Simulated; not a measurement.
# EuRh₂As₂: which moments are parallel?

EuRh₂As₂, tetragonal, space group I4/mmm (No. 139). Collinear spins, PBE+U. Arrows show the moments; their direction in space is only a way to draw them. Other atoms are drawn small. Thin lines mark a cell that repeats in the calculation.

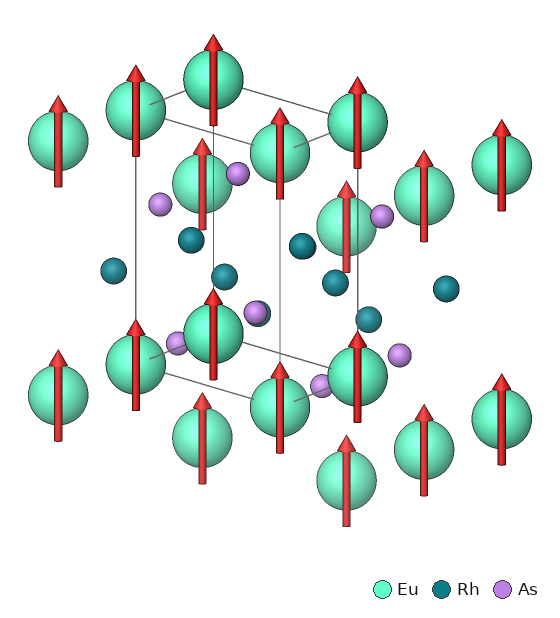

The Eu atoms carry 6.94 μB each, as the program attributes them to the atoms. The cell that ran holds one such atom, so the moments of all Eu atoms are parallel by construction. One run doesn't tell whether another order has a lower energy.

Measured cost: 37 s on 4 threads of Intel Xeon Platinum 8488C (Sapphire Rapids), shared host (SCF, PBE+U, spin-polarised, EuAs2Rh2, 5 atoms, k-mesh 10×10×10, cutoff 420 eV).
